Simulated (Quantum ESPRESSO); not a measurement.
# Zone-centre vibrations of BaTiO₃

BaTiO₃ (space group R3m, No. 160), with a = 5.591 Å and c = 6.859 Å. The modes were computed with LDA in Quantum ESPRESSO. Each line is drawn with a width of 6 cm⁻¹, chosen for the plot; the lines are those of transverse modes, and the longitudinal ones of polar modes lie higher.

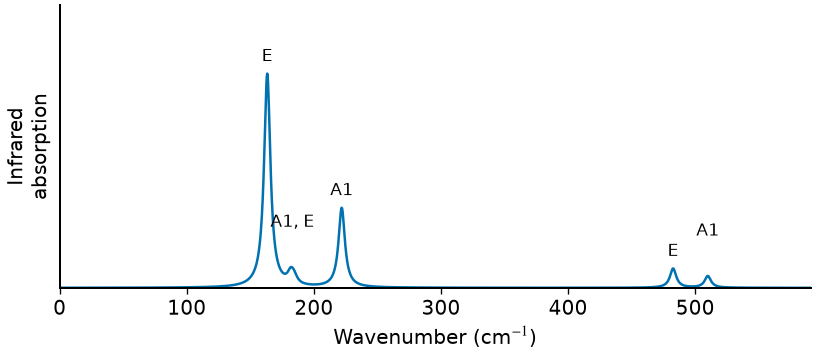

**At which wavenumber is the strongest infrared line?** 163.3 cm⁻¹.

**How many lines does the infrared spectrum show, counting those above 3 % of the strongest?** Six, although there are 12 optical modes at the zone centre.

| frequency (cm⁻¹) | modes | symmetry | infrared (strongest = 100) |
| --- | --- | --- | --- |
| 163.3 | 2 | E | 100 |
| 181.8 | 1 | A1 | 5.1 |
| 184.4 | 2 | E | 3.3 |
| 221.9 | 1 | A1 | 37 |
| 286.8 | 1 | A2 | 0 |
| 299.4 | 2 | E | 0 |
| 482.6 | 2 | E | 9.0 |
| 509.9 | 1 | A1 | 5.5 |

Measured cost of this study's runs, whether or not they are used above (LDA, BaTiO3, 5 atoms, k-mesh 9×9×9, cutoff 45 Ry), on shared hosts:

| program | run | hardware | wall time |
| --- | --- | --- | --- |
| Quantum ESPRESSO's pw.x | SCF | 16 MPI ranks of Arm Neoverse N1 | 14 s |
| Quantum ESPRESSO's ph.x | phonons by linear response | 16 MPI ranks of Arm Neoverse N1 | 14 min |
| Quantum ESPRESSO's dynmat.x | zone-centre modes, IR and Raman | 1 thread of Arm Neoverse N1 | 0.48 s |

Each time is that of one step. Some steps read the files of earlier runs, which need not all be listed here.

[This study's Quantum ESPRESSO runs used version 7.5.]
